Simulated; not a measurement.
## Collinear magnetic orders of CoCl2

Aim: find out whether CoCl2 carries moments, and which collinear order costs least.

Method: PBEsol with U = 2.1 eV on Co d; plane-wave spin-polarised DFT, collinear, default PAW files, self-consistent single point.

**1. Starting point**

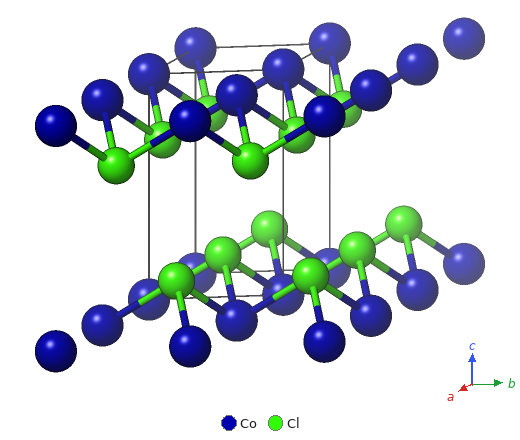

The cell as given, slightly off an axis (cobalt blue, chlorine green). 3×2×1 cells are drawn. Bonds to atoms that aren't drawn are left out. Some periodic images of atoms are drawn too.

**2. Run 1 (ferro +)**

The first start has every moment pointing the same way.

input.yaml reads:

```yaml
crystal:
  lattice:
    - [3.5400119547, 0.0, 0.0]
    - [-1.7700059773, 3.0657402824, 0.0]
    - [0.0, 0.0, 5.97250627]
  atoms:
    - { symbol: Co, position: [0.0, 0.0, 0.0], spin: 3.0 }
    - { symbol: Cl, position: [0.66666667, 0.33333333, 0.77825512] }
    - { symbol: Cl, position: [0.33333333, 0.66666667, 0.22174488] }
magnetization:
  spin_polarized: true
kpoints:
  mp_grid: { grid: [10, 10, 6] }
hamiltonian:
  xc: pbesol
  hubbard: { sites: [{ species: Co, l: d, u_eff: 2.1 }] }
scf:
  occupations: { method: fermi_dirac, width: 0.02 }
checkpoint:
  write: ground.run
  compress: false
  write_wavefunctions: false
  write_every: 100000
output:
  write_density: true
  write_potential: true
  elf: true
  volumetric_format: npy
```

On the command line:

```console
dft run input.yaml --threads 2 --pin off --max-ram 5120MiB --backend cpu --events-out ev --progress --plain --runs-dir out
```

Numbers of over 12 decimals in the logs are rounded to 6 here.

Log:

```text
Co: projections on atomic orbitals take those of the free atom [Ne] 3s2 3p6 3d7 4s2, of charge +0.00 (hamiltonian.pseudopotentials.projection_atoms); the dataset's partial waves leave at most 1.4e-6 of an orbital's norm unspanned inside its sphere
Cl: projections on atomic orbitals take those of the free atom [Ne] 3s2 3p5, of charge +0.00 (hamiltonian.pseudopotentials.projection_atoms); the dataset's partial waves leave at most 2.1e-7 of an orbital's norm unspanned inside its sphere
Engine: dft, aarch64-unknown-linux-gnu
Pseudopotentials: kind: paw
Pseudopotential: Co, paw, valence charge 17, recommended cutoff 420 eV (normal), Co.paw
Pseudopotential: Cl, paw, valence charge 7, recommended cutoff 420 eV (normal), Cl.paw
Functional definition: PBEsol
  exchange = pbesol_x
  correlation = pbesol_c
Crystal: 3 atoms, lattice volume = 64.818 Å³
Basis set: ecut = 420 eV, 1285 PW (Γ)
Bands: 21, of which v1, the nominal top of the filled ones, is band 16 counted from 1 (15 counted from 0)
Symmetry: 12 space group operations
Space group: P-3m1 (ITA 164), of the structure as read, at distance tolerance 4.0e-5 Å
Magnetic group: BNS 164.85 (UNI 1315), of the structure as read, at distance tolerance 4.0e-5 Å
k-points: 72 of 600
Non-local potential: Co, projectors of the file, l = 0: 3, l = 1: 2, l = 2: 3, l = 3: 1
Non-local potential: Cl, projectors of the file, l = 0: 2, l = 1: 2, l = 2: 2
PAW form: soft (Blöchl's): semilocal exchange-correlation on the pseudo side does not see the compensation charge
PAW frozen core: Co, regenerated for the run's functional, and the local potential with it (the file was generated under x = pbe(κ = 0.804, μ = 0.219515), c = pbe(β = 0.066725))
PAW frozen core: Cl, regenerated for the run's functional, and the local potential with it (the file was generated under x = pbe(κ = 0.804, μ = 0.219515), c = pbe(β = 0.066725))
PAW one-centre angular grid: Co, 590 points (default); XC on 64 Gauss nodes
PAW one-centre angular grid: Cl, 110 points (default); XC on 64 Gauss nodes
Initial density: superposition of atomic densities (chi_scale 0.1, normalization cell, long waves kept (reshape's long-wave potential 0.26 eV rms))
Starting moments: Σ|m| = 3 μB on 1 of 3 sites
Initial wavefunctions: pseudopotential atomic-orbital guess
Functional: x = pbesol(κ = 0.804, μ = 0.123457), c = pbesol(β = 0.046)
SCF iter   1: F=—  HF=-7226.919138 eV  |F-HF|=—  |Δ(HF+E_count)|=         —  Δρ=3.52e-1 (↑6.77e-2 ↓3.52e-1)  dr2=1.12e2  dr2_m=1.31e1  M=0.774 μB ∫|m|=0.804 μB  β_m=0.30  ethr=3.10e-3  ⟨swp⟩=6.1  Hψ=14673  notcnv=0
preconditioner: auto → Kerker (q_TF=auto, 2.413 Å⁻¹)  [metal: Δε(μ)=0.001 eV  Ē_g=12.018 eV  σ=0.020 eV  W_gap=0.01  n_scr=22 (ndim 8)  ℏωp=22.1 eV  f_vac=0.127  D(μ)=5.19/eV (n_scr^D=66)]
spin=Collinear: Kerker preconditioning applied to the charge; magnetization (m = ρ↑ − ρ↓) channel mixes plain (no charge-response kernel on spin).
SCF iter   2: F=—  HF=-7216.308209 eV  |F-HF|=—  |Δ(HF+E_count)|=    1.06e1  Δρ=1.10e-1 (↑4.76e-2 ↓1.10e-1)  dr2=5.83e0  dr2_m=8.73e-1  M=3.000 μB ∫|m|=3.003 μB  β_m=1.00  ethr=3.10e-3  ⟨swp⟩=3.9  Hψ=9087  notcnv=0  defer=30
SCF iter   3: F=—  HF=-7214.911463 eV  |F-HF|=—  |Δ(HF+E_count)|=    1.40e0  Δρ=3.79e-2 (↑2.98e-2 ↓3.79e-2)  dr2=1.54e0  dr2_m=6.77e-2  M=3.000 μB ∫|m|=3.013 μB  β_m=0.30  ethr=3.10e-3  ⟨swp⟩=2.9  Hψ=7259  notcnv=0  defer=130
SCF iter   4: F=—  HF=-7215.158984 eV  |F-HF|=—  |Δ(HF+E_count)|=   2.48e-1  Δρ=2.31e-2 (↑1.42e-2 ↓2.31e-2)  dr2=1.08e0  dr2_m=4.72e-2  M=2.933 μB ∫|m|=2.947 μB  β_m=0.30  ethr=3.10e-3  ⟨swp⟩=2.3  Hψ=7027  notcnv=0  defer=127
Mixer restart at iter 4: flushing history
spin-set hold released at iteration 4 (site moments contracting): the magnetisation degrees of freedom join the quasi-Newton model from the next iteration; the mixer history was flushed
SCF iter   5: F=—  HF=-7215.258658 eV  |F-HF|=—  |Δ(HF+E_count)|=   9.97e-2  Δρ=1.94e-2 (↑6.15e-3 ↓1.94e-2)  dr2=3.08e-1  dr2_m=5.90e-2  M=3.000 μB ∫|m|=3.023 μB  β_m=0.39  ethr=3.10e-3  ⟨swp⟩=2.3  Hψ=4565  notcnv=0  defer=127
SCF iter   6: F=—  HF=-7215.478301 eV  |F-HF|=—  |Δ(HF+E_count)|=   2.20e-1  Δρ=1.37e-2 (↑4.33e-3 ↓1.37e-2)  dr2=1.91e-1  dr2_m=3.12e-2  M=3.000 μB ∫|m|=3.024 μB  β_m=0.40  ethr=9.94e-4  ⟨swp⟩=2.0  Hψ=4478  notcnv=0  defer=127
SCF iter   7: F=—  HF=-7215.613066 eV  |F-HF|=—  |Δ(HF+E_count)|=   1.35e-1  Δρ=5.10e-3 (↑2.79e-3 ↓5.10e-3)  dr2=7.09e-2  dr2_m=4.68e-3  M=3.000 μB ∫|m|=3.024 μB  β_m=0.79  ethr=6.15e-4  ⟨swp⟩=3.0  Hψ=5336  notcnv=0  defer=127
SCF iter   8: F=—  HF=-7215.631488 eV  |F-HF|=—  |Δ(HF+E_count)|=   1.84e-2  Δρ=3.43e-3 (↑1.56e-3 ↓3.43e-3)  dr2=2.58e-2  dr2_m=6.72e-4  M=3.000 μB ∫|m|=3.022 μB  β_m=0.89  ethr=2.29e-4  ⟨swp⟩=2.7  Hψ=6054  notcnv=0  defer=149
SCF iter   9: F=—  HF=-7215.630980 eV  |F-HF|=—  |Δ(HF+E_count)|=   5.08e-4  Δρ=2.36e-3 (↑6.75e-4 ↓2.36e-3)  dr2=7.39e-3  dr2_m=4.76e-4  M=3.000 μB ∫|m|=3.023 μB  β_m=0.90  ethr=8.32e-5  ⟨swp⟩=2.0  Hψ=3866  notcnv=0  defer=149
[...]
SCF iter  11: F=—  HF=-7215.631024 eV  |F-HF|=—  |Δ(HF+E_count)|=   1.68e-4  Δρ=3.92e-4 (↑1.04e-4 ↓3.92e-4)  dr2=4.94e-5  dr2_m=3.15e-5  M=3.000 μB ∫|m|=3.023 μB  β_m=0.91  ethr=4.99e-7  ⟨swp⟩=2.0  Hψ=4822  notcnv=0  defer=149
SCF iter  12: F=—  HF=-7215.631032 eV  |F-HF|=—  |Δ(HF+E_count)|=   7.56e-6  Δρ=1.29e-4 (↑2.25e-5 ↓1.29e-4)  dr2=7.08e-6  dr2_m=2.39e-6  M=3.000 μB ∫|m|=3.023 μB  β_m=0.96  ethr=1.59e-7  ⟨swp⟩=2.2  Hψ=3695  notcnv=0  defer=149
iter 13 met the thresholds in force, and the SCF goes on: an eigenvalue changes by 1.04 meV, over its tolerance of 0.50 meV (output.eigenvalues, Limitations)
SCF iter  13: F=-7215.631036 eV  HF=-7215.631036 eV  |F-HF|=1.32e-7  |Δ(HF+E_count)|=   3.94e-6  Δρ=7.90e-6 (↑7.90e-6 ↓7.21e-6)  dr2=9.91e-8  dr2_m=1.83e-9  M=3.000 μB ∫|m|=3.023 μB  β_m=0.98  ethr=3.23e-10  ⟨swp⟩=6.0  Hψ=15349  notcnv=0
SCF iter  14: F=-7215.631036 eV  HF=-7215.631036 eV  |F-HF|=1.66e-9  |Δ(HF+E_count)|=   1.55e-7  Δρ=5.30e-6 (↑3.55e-6 ↓5.30e-6)  dr2=3.97e-8  dr2_m=1.04e-9  M=3.000 μB ∫|m|=3.023 μB  ethr=3.20e-10  ⟨swp⟩=1.4  Hψ=9335  notcnv=0
SCF 1 converged in 14 iterations: F = -7215.631036 eV  dr2 = 3.97e-8
  greatest PAW one-centre occupation: 1.003 electrons in one spin orbital (limit 2), on the Co atom at site 0 (counted from 0), in its partial waves of l = 1
Symmetry: 4 space group operations
k-points: 172 of 600
Initial density: read from a saved state, or passed on in memory by an earlier SCF of this step, an earlier step, the calling program or the single point that the run made first
Starting moments: Σ|m| = 3 μB on 1 of 3 sites; this step starts from the density that it was given
Initial wavefunctions: those read from a saved state, or passed on in memory by an earlier step or the calling program
iter 1 solved again at ethr=1.29e-10 eV; its pass at ethr=3.23e-6 eV (dr2=3.99e-8 eV) is discarded
SCF iter   1: F=—  HF=-7215.631036 eV  |F-HF|=—  |Δ(HF+E_count)|=         —  Δρ=5.37e-6 (↑3.54e-6 ↓5.37e-6)  dr2=3.99e-8  dr2_m=1.07e-9  M=3.000 μB ∫|m|=3.023 μB  ethr=1.29e-10  ⟨swp⟩=1.0  Hψ=41483  notcnv=0
preconditioner: auto → Resta (q_TF=auto, 2.413 Å⁻¹)  ε∞=5.0  [insulator: Δε(μ)=1.694 eV  Ē_g=11.098 eV  σ=0.020 eV  W_gap=1.00  n_scr=22 (ndim 8)  ℏωp=22.1 eV  f_vac=0.152  D(μ)=0.00/eV (n_scr^D=0)  ε∞_Penn≈5.0]
spin=Collinear: Resta preconditioning applied to the charge; magnetization (m = ρ↑ − ρ↓) channel mixes plain (no charge-response kernel on spin).
SCF iter   2: F=—  HF=-7215.624843 eV  |F-HF|=—  |Δ(HF+E_count)|=   6.19e-3  Δρ=1.66e-3 (↑6.81e-4 ↓1.66e-3)  dr2=2.23e-3  dr2_m=1.86e-4  M=3.000 μB ∫|m|=3.023 μB  ethr=3.23e-6  ⟨swp⟩=1.0  Hψ=39594  notcnv=0
SCF iter   3: F=—  HF=-7215.630825 eV  |F-HF|=—  |Δ(HF+E_count)|=   5.98e-3  Δρ=2.38e-4 (↑7.74e-5 ↓2.38e-4)  dr2=2.91e-5  dr2_m=6.84e-6  M=3.000 μB ∫|m|=3.023 μB  ethr=3.23e-6  ⟨swp⟩=1.0  Hψ=19552  notcnv=0
SCF iter   4: F=—  HF=-7215.631036 eV  |F-HF|=—  |Δ(HF+E_count)|=   2.11e-4  Δρ=2.13e-5 (↑1.74e-5 ↓2.13e-5)  dr2=7.96e-7  dr2_m=1.43e-8  M=3.000 μB ∫|m|=3.023 μB  ethr=2.41e-7  ⟨swp⟩=1.0  Hψ=16224  notcnv=0
an SCF along what the orbitals of the run's state read of its open shells (or to have them read: on a GPU, or by another smearing), with 8 of the crystal's symmetry operations given up (172 k-points in place of 72), reached no lower state that the run goes on to. This is no proof of a minimum
SCF converged after 14 iterations
an eigenvalue changed by more than its tolerance at an iteration that met the thresholds in force, so the SCF went on 1 time: the last check found none over its tolerance
Magnetization: 3.0000 μB (17.0000 up, 14.0000 down)
Absolute magnetization: 3.0211 μB (∫|ρ↑−ρ↓|, with the PAW one-centre terms)
Spin contamination: 0.0049 ħ² per cell (⟨S²⟩ above its minimum at these occupations)
Per-site moments (μB) at R_I (Å): [(2.556871, 1.004604), (0.148677, 1.004604), (0.148677, 1.004604)]
Free energy (F): -7215.631036 eV
Harris-Foulkes:  -7215.631036 eV  (|F-HF|=1.66e-9)
Internal energy: -7215.631036 eV  (E = F + TS)
E sigma→0 (E₀):  -7215.631036 eV
Fermi energy:    5.076074 eV
--- Per-component energies (eV) ---
  E_band       = -508.156840
  E_kinetic    = 763.312246
  E_local      = -5578.928142  (includes V_loc(G=0)·N_el)
  E_nonlocal   = 524.376419
  E_hartree    = 2357.874211
  E_xc         = -364.628362
  E_vxc        = -440.513618  (∫ρ·V_xc dr)
  E_hubbard    = 0.417312  (on-site DFT+U / exact-exchange correction)
  E_vhub       = -6.922794  (the Hubbard potential's part of the band-sum identity)
  E_paw        = -2769.457451  (= ΣΔE_a)
  E_vpaw       = -485.244656  (= ΣTr[D̂ρ^β])
  E_aug_tail   = 0.000253  (compensation charges beyond the density's cutoff)
  E_ewald      = -2148.942806
  E_core_change = 0.345283  (= ΣΔE_core)
  E_smearing   = -0.000000  (= −TS)
  E_closure    = 0.000000  (closes the sum)
  Σ components = -7215.631036   (vs F -7215.631036, Δ=0.00e0)
--- Band table (eV; the first three rows and the last of 144) ---
  k-point 0 ↑: bands = [... 12 lower, 3.0060, 3.0060, 3.1370, 4.1999, 4.1999, 8.7791, 10.3245, 13.5646, ... 1 higher]
  k-point 1 ↑: bands = [... 12 lower, 2.9249, 2.9948, 2.9948, 4.2128, 4.2128, 9.0289, 10.3464, 13.5334, ... 1 higher]
  k-point 2 ↑: bands = [... 12 lower, 2.4582, 2.9731, 2.9731, 4.2381, 4.2381, 9.5743, 10.3723, 13.4742, ... 1 higher]
  k-point 71 ↓: bands = [... 12 lower, 3.8854, 3.9043, 5.9567, 6.7993, 6.9383, 11.4971, 12.5191, 12.8473, ... 1 higher]
Occupation matrices written to <dir>
```

Run time: 50 s. Hardware: 2 threads of Arm Neoverse V1, shared host; peak memory 1.2 GiB.

Reading the cycles: dr2 is the Hartree energy of the density residual (eV), the measure of convergence; HF is the Harris–Foulkes estimate of the energy, which meets the free energy F at convergence.

Site moment by atom:

| atom | site moment (μB) |
| --- | --- |
| Co1 | 2.56 |
| Cl2 | 0.15 |
| Cl3 | 0.15 |

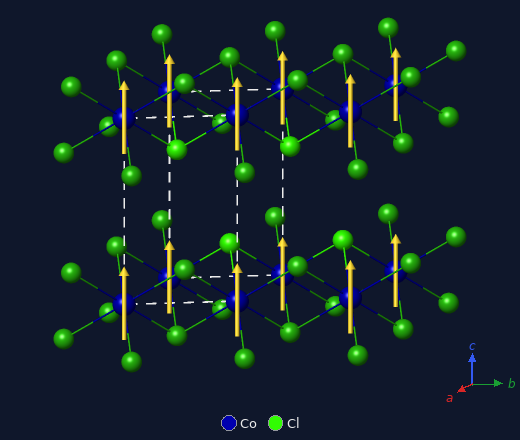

Site moment as arrows, the longest 2.56 μB. Up and down stand for the sign. Arrows give size and sign along the axis of quantisation, drawn up and down the page. 1×2×1 cells are drawn. Some periodic images of atoms are drawn too.

The run ends ferromagnetic, with moments up to 2.56 μB.

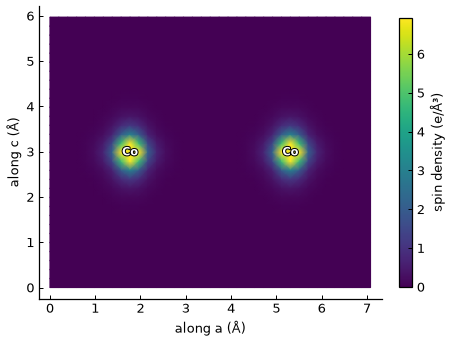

Spin density in the ac plane at fractional y = 0.000, with atoms of Co within 0.2 Å of it. The map starts off the cell's origin, so that atoms lie inside it.

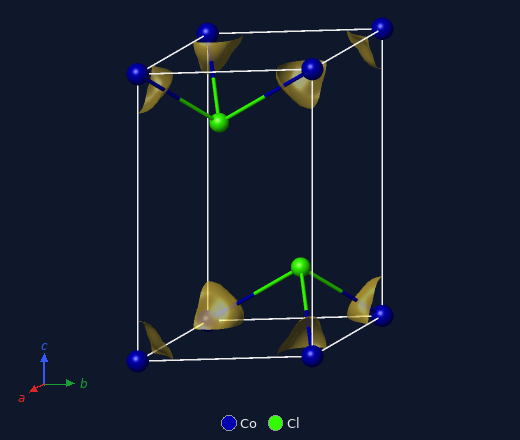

Surface of spin density = 0.35 e/Å³, which holds about 70 % of the integral of its size. Bonds to atoms that aren't drawn are left out.

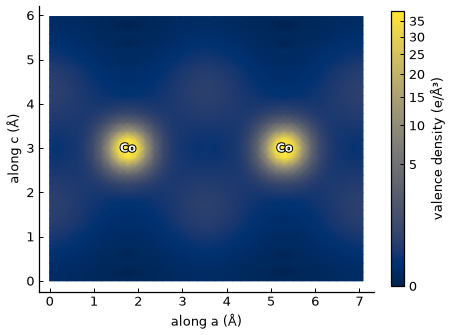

Valence density in the ac plane at fractional y = 0.000, with atoms of Co within 0.2 Å of it. It is the smooth field of the valence electrons, not physical close to the nuclei. The map starts off the cell's origin, so that atoms lie inside it. The colour scale is stretched toward low values.

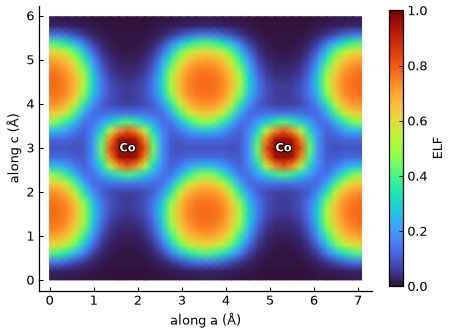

ELF in the ac plane at fractional y = 0.000, with atoms of Co within 0.2 Å of it. It is the smooth field of the valence electrons, not physical close to the nuclei. The map starts off the cell's origin, so that atoms lie inside it.

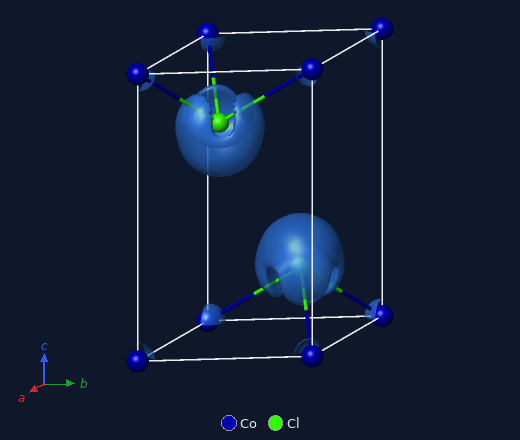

Surface of ELF = 0.85. Bonds to atoms that aren't drawn are left out.

**3. Start 2: antiferro q=(0,1/2,0) +−**

Wavevectors q are in fractions of the reciprocal vectors of the first cell as typed.

Now an order with opposed moments, at the same cutoff and smearing.

The shells start from the occupation matrices of the lowest run so far, in the hope that the orders share one orbital state.

The cell is doubled to 6 atoms to hold this order.

input.yaml reads:

```yaml
crystal:
  lattice:
    - [3.5400119547, 0.0, 0.0]
    - [-3.5400119546, 6.1314805648, 0.0]
    - [0.0, 0.0, 5.97250627]
  atoms:
    - { symbol: Co, position: [0.0, 0.0, 0.0], spin: 3.0 }
    - { symbol: Co, position: [0.0, 0.5, 0.0], spin: -3.0 }
    - { symbol: Cl, position: [0.66666667, 0.166666665, 0.77825512] }
    - { symbol: Cl, position: [0.66666667, 0.666666665, 0.77825512] }
    - { symbol: Cl, position: [0.33333333, 0.333333335, 0.22174488] }
    - { symbol: Cl, position: [0.33333333, 0.833333335, 0.22174488] }
magnetization:
  spin_polarized: true
kpoints:
  mp_grid: { grid: [10, 5, 6] }
hamiltonian:
  xc: pbesol
  hubbard:
    occupation_matrices:
      a0_more:
        matrix:
          - [0.998, 0.0, 0.0, 0.0, 0.0]
          - [0.0, 0.9965, 0.0, 0.0, 0.0002]
          - [0.0, 0.0, 0.9965, 0.0002, 0.0]
          - [0.0, 0.0, 0.0002, 0.9961, 0.0]
          - [0.0, 0.0002, 0.0, 0.0, 0.9961]
      a0_less:
        matrix:
          - [0.0457, 0.0, 0.0, 0.0, 0.0]
          - [0.0, 0.6215, 0.0, 0.0, -0.3957]
          - [0.0, 0.0, 0.6215, -0.3957, 0.0]
          - [0.0, 0.0, -0.3957, 0.5578, 0.0]
          - [0.0, -0.3957, 0.0, 0.0, 0.5578]
    sites:
      - { site: 0, l: d, u_eff: 2.1, starting_ns: [{ spin: up, occupation_matrix: a0_more }, { spin: down, occupation_matrix: a0_less }] }
      - { site: 1, l: d, u_eff: 2.1, starting_ns: [{ spin: up, occupation_matrix: a0_less }, { spin: down, occupation_matrix: a0_more }] }
scf:
  occupations: { method: fermi_dirac, width: 0.02 }
  lower_state_search: "off"
checkpoint:
  write: ground.run
  compress: false
  write_wavefunctions: false
  write_every: 100000
```

Log:

```text
[...]
Crystal: 6 atoms, lattice volume = 129.636 Å³
Basis set: ecut = 420 eV, 2553 PW (Γ)
Bands: 41, of which v1, the nominal top of the filled ones, is band 31 counted from 1 (30 counted from 0)
Symmetry: 4 space group operations
[...]
k-points: 96 of 300
[...]
Starting moments: Σ|m| = 6 μB on 2 of 6 sites
Starting magnetic order: antiferromagnet; a translation exchanges its spin sublattices: spin-degenerate at every k-point
[...]
SCF iter   1: F=—  HF=-14453.091373 eV  |F-HF|=—  |Δ(HF+E_count)|=         —  Δρ=2.51e-1 (↑2.51e-1 ↓2.51e-1)  dr2=2.20e2  dr2_m=2.55e1  M=0.000 μB ∫|m|=1.198 μB  β_m=0.30  ethr=3.10e-3  ⟨swp⟩=7.7  Hψ=16285  notcnv=0  defer=5
[...]
SCF iter  16: F=-14431.250709 eV  HF=-14431.250709 eV  |F-HF|=1.09e-9  |Δ(HF+E_count)|=   4.52e-8  Δρ=7.34e-7 (↑7.34e-7 ↓7.34e-7)  dr2=2.30e-9  dr2_m=9.40e-11  M=0.000 μB ∫|m|=5.689 μB  ethr=8.08e-11  ⟨swp⟩=1.0  Hψ=10911  notcnv=0
SCF 1 converged in 16 iterations: F = -14431.250709 eV  dr2 = 2.30e-9
[...]
SCF converged after 16 iterations
Magnetization: 0.0000 μB (31.0000 up, 31.0000 down)
Absolute magnetization: 5.6843 μB (∫|ρ↑−ρ↓|, with the PAW one-centre terms)
[...]
Per-site moments (μB) at R_I (Å): [(2.550552, 1.004604), (-2.550552, 1.004604), (0.046790, 1.004604), (-0.046790, 1.004604), (-0.046790, 1.004604), (0.046790, 1.004604)]
Free energy (F): -14431.250709 eV
[...]
Internal energy: -14431.250709 eV  (E = F + TS)
E sigma→0 (E₀):  -14431.250709 eV
Fermi energy:    5.175090 eV
[...]
--- Specified on-site occupations, and those of the state reported ---
  electrons in the specified blocks: 14.7750 specified, 14.7749 found
  site 0 (l=d) ↓: largest change of an orbital's occupation 0.0109; electrons 2.4043 specified, 2.4064 found; spectral distance 0.0072
  site 1 (l=d) ↑: largest change of an orbital's occupation 0.0109; electrons 2.4043 specified, 2.4064 found; spectral distance 0.0072
[...]
Occupation matrices written to <dir>
```

Elapsed: 26 s, on 2 threads; peak memory 0.94 GiB; 52 s of CPU time.

Site moment by atom:

| atom | site moment (μB) |
| --- | --- |
| Co1 | 2.55 |
| Co2 | -2.55 |
| Cl3 | 0.05 |
| Cl4 | -0.05 |
| Cl5 | -0.05 |
| Cl6 | 0.05 |

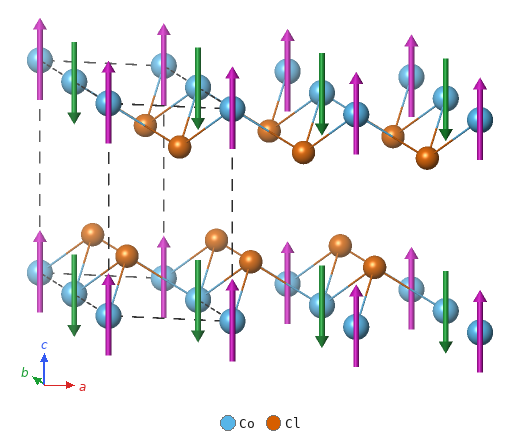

Site moment as arrows, the longest 2.55 μB. Up and down stand for the sign. Arrows give size and sign along the axis of quantisation, drawn up and down the page. The two directions have two colours. Bonds to atoms that aren't drawn are left out. 3×1×1 cells are drawn. Some periodic images of atoms are drawn too.

The run ends antiferromagnetic, with moments up to 2.55 μB, 1.89 meV an atom above the first run in free energy.

(Continued in part 2 of 2.)

[Logs and program files are shortened in this print: banners, set-up blocks, solver, clock and traceback lines can be left out without a mark of their own.]

[Logs are printed without paths, hosts, clocks, repeated set-up lines and the standing remarks that a program may print on its own settings, such as how far it seeks lower states.]

[Hosts, paths, dates, database ids (printed as entryN), source tags and the programs' standing remarks are cut or masked in the printed files.]

[Where a cell is said to come from a database of computed structures, the database is the Materials Project.]
